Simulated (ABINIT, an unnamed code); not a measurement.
# A GW chain in ABINIT: K2Te (Fm-3m)

Aim: the G0W0 gap of K2Te (Fm-3m) on LDA, step by step.

Calculated with ABINIT 10.8.3; LDA and many-body steps on it, plane waves.

The database entry behind the starting cell differs from later determinations by our own check (0.1 to 0.3 % short, probably kX units), so it need not match the best structure at ambient conditions.

## Step 1: The starting structure

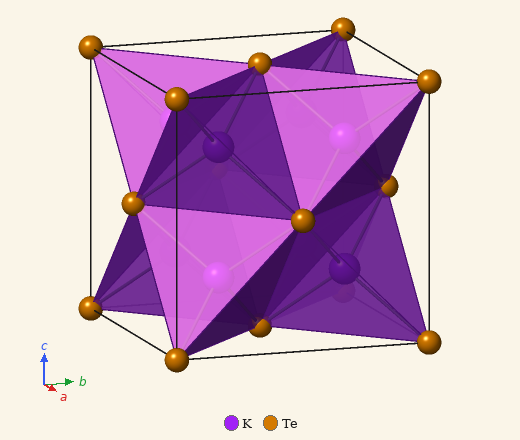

The starting structure, seen slightly off an axis (potassium purple, tellurium orange). This picture shows the conventional cell, with its axes. Some periodic images of atoms are drawn too.

The cell and positions come from the Crystallography Open Database and are kept as given unless a step says otherwise. Spin-orbit coupling is left out unless a step names it.

## Step 2: Ground state

This step: ABINIT 10.8.3; DFT, LDA, plane waves, norm-conserving pseudopotentials.

The ground-state density comes first.

run.abi reads:

```
acell 3*1.0 Angstrom
rprim 
  0.000000000000 4.076000000000 4.076000000000
  4.076000000000 0.000000000000 4.076000000000
  4.076000000000 4.076000000000 0.000000000000
ntypat 2
znucl 19 52
natom 3
typat 1 1 2
xred 
  0.250000000000 0.250000000000 0.250000000000
  0.750000000000 0.750000000000 0.750000000000
  0.000000000000 0.000000000000 0.000000000000
pp_dirpath "pseudos"
pseudos "K.upf, Te.upf"
ecut 34
ngkpt 4 4 4
nshiftk 1
shiftk 0 0 0
kptopt 1
chksymbreak 0
nband 22
occopt 1
tolvrs 1e-10
nstep 60
prtwf 0
optforces 0
optstress 0
indata_prefix "in"
outdata_prefix "out"
tmpdata_prefix "tmp"
```

On the command line:

```console
$ OMP_NUM_THREADS=1 mpirun -n 4 abinit run.abi > log
```

Numbers of over 12 decimals in the logs are rounded to 6 here.

What it wrote:

```text
.Version 10.8.3 of ABINIT. v10.8.2 released Aug 2026.

 Symmetries : space group Fm -3 m (#225); Bravais cF (face-center cubic)
================================================================================
 Values of the parameters that define the memory need of the present run
     intxc =       0    ionmov =       0      iscf =       7    lmnmax =       6
     lnmax =       6     mgfft =      60  mpssoang =       3    mqgrid =    3001
     natom =       3  nloc_mem =       1    nspden =       1   nspinor =       1
    nsppol =       1      nsym =      48    n1xccc =    2501    ntypat =       2
    occopt =       1   xclevel =       1
-    mband =          22        mffmem =           1         mkmem =           2
       mpw =        8681          nfft =      216000          nkpt =           8
================================================================================
  Rough estimation (10% accuracy) of disk space for files :
================================================================================

--------------------------------------------------------------------------------
------------- Echo of variables that govern the present computation ------------
--------------------------------------------------------------------------------
 -outvars: echo values of preprocessed input variables --------
            acell      1.8897261259E+00  1.8897261259E+00  1.8897261259E+00 Bohr

      chksymbreak           0
             ecut      3.40000000E+01 Hartree
-          fftalg         312

              ixc       -1012
              kpt      0.00000000E+00  0.00000000E+00  0.00000000E+00
                       2.50000000E-01  0.00000000E+00  0.00000000E+00
                       5.00000000E-01  0.00000000E+00  0.00000000E+00
                       2.50000000E-01  2.50000000E-01  0.00000000E+00
                       5.00000000E-01  2.50000000E-01  0.00000000E+00
                      -2.50000000E-01  2.50000000E-01  0.00000000E+00
                       5.00000000E-01  5.00000000E-01  0.00000000E+00
                      -2.50000000E-01  5.00000000E-01  2.50000000E-01
         kptrlatt        4    0    0      0    4    0      0    0    4
          kptrlen      4.35720539E+01
P           mkmem           2
            natom           3
            nband          22
            ngfft          60      60      60
             nkpt           8
            nstep          60
             nsym          48
           ntypat           2
              occ      2.000000  2.000000  2.000000  2.000000  2.000000  2.000000
                       2.000000  2.000000  2.000000  2.000000  2.000000  2.000000
                       2.000000  2.000000  2.000000  2.000000  2.000000  0.000000
                       0.000000  0.000000  0.000000  0.000000
        optforces           0
        optstress           0
            prtwf           0
            rprim      0.0000000000E+00  4.0760000000E+00  4.0760000000E+00
                       4.0760000000E+00  0.0000000000E+00  4.0760000000E+00
                       4.0760000000E+00  4.0760000000E+00  0.0000000000E+00
          spgroup         225

           tolvrs      1.00000000E-10

             xred      2.5000000000E-01  2.5000000000E-01  2.5000000000E-01
                       7.5000000000E-01  7.5000000000E-01  7.5000000000E-01
[...]
znucl       19.00000   52.00000

================================================================================

 chkinp: Checking input parameters for consistency.

================================================================================
== DATASET  1 ==================================================================
-   mpi_nproc: 4, omp_nthreads: 1 (-1 if OMP is not activated)

--- !DatasetInfo
iteration_state: {dtset: 1, }
dimensions: {natom: 3, nkpt: 8, mband: 22, nsppol: 1, nspinor: 1, nspden: 1, mpw: 8681, }
cutoff_energies: {ecut:  34.0, pawecutdg:  -1.0, }
electrons: {nelect:   3.40000000E+01, charge:   0.00000000E+00, occopt:   1.00000000E+00, tsmear:   1.00000000E-02, }

 Real(R)+Recip(G) space primitive vectors, cartesian coordinates (Bohr,Bohr^-1):
 R(1)=  0.0000000  7.7025237  7.7025237  G(1)= -0.0649138  0.0649138  0.0649138
 R(2)=  7.7025237  0.0000000  7.7025237  G(2)=  0.0649138 -0.0649138  0.0649138
 R(3)=  7.7025237  7.7025237  0.0000000  G(3)=  0.0649138  0.0649138 -0.0649138
 Unit cell volume ucvol=  9.1396407E+02 bohr^3
 Angles (23,13,12)=  6.00000000E+01  6.00000000E+01  6.00000000E+01 degrees

 getcut: wavevector=  0.0000  0.0000  0.0000  ngfft=  60  60  60
         ecut(hartree)=     34.000   => boxcut(ratio)=   2.09845

--- Pseudopotential description ------------------------------------------------
- K Generated using ONCVPSP code by D. R. Hamann
- 19.00000   9.00000  180309                  znucl, zion, pspdat
12 -1012 2 -1 2170                            pspcod,pspxc,lmax,lloc,mmax
     nproj     2     2     2
  pspatm : epsatm=    8.21740868
         --- l  ekb(1:nproj) -->
[...]
pspatm: atomic psp has been read  and splines computed

- Te Generated using ONCVPSP code by D. R. Hamann
- 52.00000  16.00000  180309                  znucl, zion, pspdat
12 -1012 2 -1 1278                            pspcod,pspxc,lmax,lloc,mmax
     nproj     2     2     2
  pspatm : epsatm=   36.15519577
         --- l  ekb(1:nproj) -->
[...]
pspatm: atomic psp has been read  and splines computed

   1.78806045E+03                                ecore*ucvol(ha*bohr**3)
--------------------------------------------------------------------------------

_setup2: Arith. and geom. avg. npw (full set) are    8659.641    8659.626

================================================================================

--- !BeginCycle
iteration_state: {dtset: 1, }
solver: {iscf: 7, nstep: 60, nline: 4, wfoptalg: 0, }
tolerances: {tolvrs: 1.00E-10, }

     iter   Etot(hartree)      deltaE(h)  residm     vres2
 ETOT  1  -164.11672064470    -1.641E+02 8.113E-01 3.409E+02
 ETOT  2  -164.58425853035    -4.675E-01 3.423E-03 1.896E+01
 ETOT  3  -164.58629324566    -2.035E-03 8.073E-04 1.463E+00
 ETOT  4  -164.58640756380    -1.143E-04 1.308E-03 2.232E-01
 ETOT  5  -164.58641268435    -5.121E-06 3.488E-04 4.250E-02
 ETOT  6  -164.58641338629    -7.019E-07 4.808E-04 2.081E-03
 ETOT  7  -164.58641341125    -2.496E-08 2.166E-04 1.327E-04
 ETOT  8  -164.58641341638    -5.136E-09 2.313E-04 2.898E-06
 ETOT  9  -164.58641341668    -2.982E-10 1.052E-04 2.376E-08
 ETOT 10  -164.58641341668     8.015E-12 1.029E-04 3.241E-10
 ETOT 11  -164.58641341668    -3.979E-13 3.514E-05 1.114E-11

 At SCF step   11       vres2   =  1.11E-11 < tolvrs=  1.00E-10 =>converged.

--- !ResultsGS
iteration_state: {dtset: 1, }
comment   : Summary of ground state results
lattice_vectors:
- [  0.0000000,   7.7025237,   7.7025237, ]
- [  7.7025237,   0.0000000,   7.7025237, ]
- [  7.7025237,   7.7025237,   0.0000000, ]
lattice_lengths: [  10.89301,   10.89301,   10.89301, ]
lattice_angles: [ 60.000,  60.000,  60.000, ] # degrees, (23, 13, 12)
lattice_volume:   9.1396407E+02
convergence: {deltae: -3.979E-13, res2:  1.114E-11, residm:  3.514E-05, diffor:  0.000E+00, }
etotal    :  -1.64586413E+02
entropy   :   0.00000000E+00
fermie    :   3.09323110E-02
cartesian_stress_tensor: null
pressure_GPa: null
xred      :
- [  2.5000E-01,   2.5000E-01,   2.5000E-01,  K]
- [  7.5000E-01,   7.5000E-01,   7.5000E-01,  K]
- [  0.0000E+00,   0.0000E+00,   0.0000E+00, Te]
cartesian_forces: null
force_length_stats: {min: null, max: null, mean: null, }

 Integrated electronic density in atomic spheres:
 ------------------------------------------------
 Atom  Sphere_radius  Integrated_density
[...]
2        2.00000          6.91130337
    3        2.00000         11.98307513
================================================================================

 ----iterations are completed or convergence reached----

 Mean square residual over all n,k,spin=   64.286E-08; max=  35.137E-06
 reduced coordinates (array xred) for    3 atoms
       0.250000000000      0.250000000000      0.250000000000
       0.750000000000      0.750000000000      0.750000000000
       0.000000000000      0.000000000000      0.000000000000
 rms dE/dt=  0.0000E+00; max dE/dt=  0.0000E+00; dE/dt below (all hartree)
    1       0.000000000000      0.000000000000      0.000000000000
    2       0.000000000000      0.000000000000      0.000000000000
    3       0.000000000000      0.000000000000      0.000000000000

 cartesian coordinates (angstrom) at end:
    1      2.038000     2.038000     2.038000
    2      6.114000     6.114000     6.114000
    3      0.000000     0.000000     0.000000
 length scales=  1.889726125908  1.889726125908  1.889726125908 bohr
              =  1.000000000000  1.000000000000  1.000000000000 angstroms
 prteigrs : about to open file out_EIG
 Fermi (or HOMO) energy (hartree) =   0.03093   Average Vxc (hartree)=  -0.27442
 Eigenvalues (hartree) for nkpt=   8  k points:
 kpt#   1, nband= 22, wtk=  0.01563, kpt=  0.0000  0.0000  0.0000 (reduced coord)
  -1.22532   -1.22532   -1.22532   -1.22516   -1.22516   -1.04246   -1.04142   -0.44508
  -0.44508   -0.44508   -0.44091   -0.44091   -0.44091   -0.28659    0.02878    0.02878
   0.02878    0.10301    0.20930    0.20930    0.26582    0.26582
 prteigrs : prtvol=0 or 1, do not print more k-points.

--- !EnergyTerms
iteration_state     : {dtset: 1, }
comment             : Components of total free energy in Hartree
kinetic             :  7.72370245775248E+01
hartree             :  5.15231313974720E+01
xc                  : -3.67038876266341E+01
Ewald energy        : -8.29249053996196E+01
psp_core            :  1.95637936117365E+00
local_psp           : -1.55443495450129E+02
non_local_psp       : -2.02306602764636E+01
total_energy        : -1.64586413416676E+02
total_energy_eV     : -4.47862446632187E+03
band_energy         : -2.21767066118968E+01

== END DATASET(S) ==============================================================
================================================================================

 -outvars: echo values of variables after computation  --------
           etotal     -1.6458641342E+02
            nband          22
             nkpt           8
          spgroup         225
 [... the other variables as echoed above ...]

 Calculation completed.
```

Wall time 33 s (4 MPI ranks of Arm Neoverse N1, shared host); peak memory 0.45 GiB.

Numbers from this step:

- total energy: -4478.6245 eV
- gap: 1.961 eV
- k of the valence top: 0.5, 0, 0
- k of the conduction bottom: 0, 0, 0
- least direct gap: 2.020 eV

The gap is indirect, with the least direct gap 0.06 eV higher.

(Part 1 of 3 ends here.)

[Paths, hosts, dates, memory and timing lines, banners, echoed tables and standing remarks are left out of the program output.]

[Logs are printed without paths, hosts, clocks, repeated set-up lines and the standing remarks that a program may print on its own settings, such as how far it seeks lower states.]

[Runs of the session that timed out or met a known fault of the program may be left out.]

[Hosts, paths, dates, database ids (printed as entryN), source tags and the programs' standing remarks are cut or masked in the printed files.]

[G0W0 gaps are taken among the corrected bands and points alone; a level outside them can change the order at an edge.]

[Where the unnamed code stands beside ABINIT at settings called matched, ABINIT's density can come from a denser mesh and the files from another edition; pairs whose starting gaps differed by over 0.03 eV were left out, so agreement reads better than it is.]
